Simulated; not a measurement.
# Spin waves in MnCuO₂

Crednerite (MnCuO₂, space group C2/m, No. 12); a = 5.530 Å, b = 2.884 Å, c = 5.898 Å and β = 104.6°. Magnons computed with PBEsol with a Hubbard term (U − J = 6.0 eV on Cu and 4.0 eV on Mn, a chosen value on which the result depends), from exchange couplings between the atomic moments.

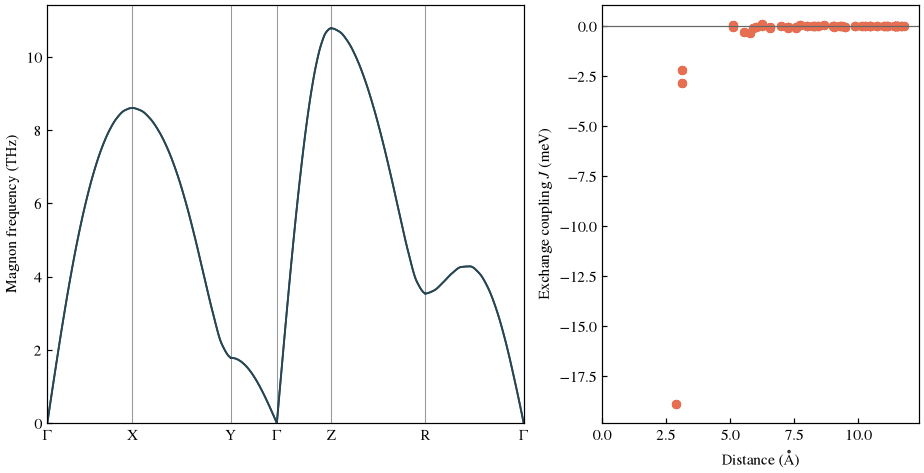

The order computed is antiferromagnetic, with moments of 3.04 μB on Mn. It is the lowest of the few orders that were tried for this material, which needn't be the order found in nature. Two branches, one for each magnetic atom of the cell and coinciding, reach up to 10.78 THz, at Z. From Γ towards X the energy starts out roughly in proportion to the wavevector, as it should in an antiferromagnet. The right-hand panel shows the strongest couplings. The largest, −18.9 meV between Mn atoms 2.88 Å apart, favours antiparallel moments. Energies are minus the sum of J e·e′ over all pairs, each counted twice, with unit vectors e. The energy of a magnon is set by couplings divided by the moment that turns. Here that is 3.9 μB an atom, more than the 3.0 μB inside the region counted as the atom: part of the spin density lies outside it. The path runs in the Brillouin zone of the magnetic cell, which is smaller than that of the crystal. Spin–orbit coupling, which would open a small gap at Γ, is left out.

Measured cost: 35 min on 4 threads of Arm Neoverse V2, shared host (SCF, exchange couplings and bands, from a saved state, PBEsol+U, spin-polarised, MnCuO2, 8 atoms, k-mesh 10×6×5, cutoff 420 eV). The earlier runs whose files it reads are not counted.
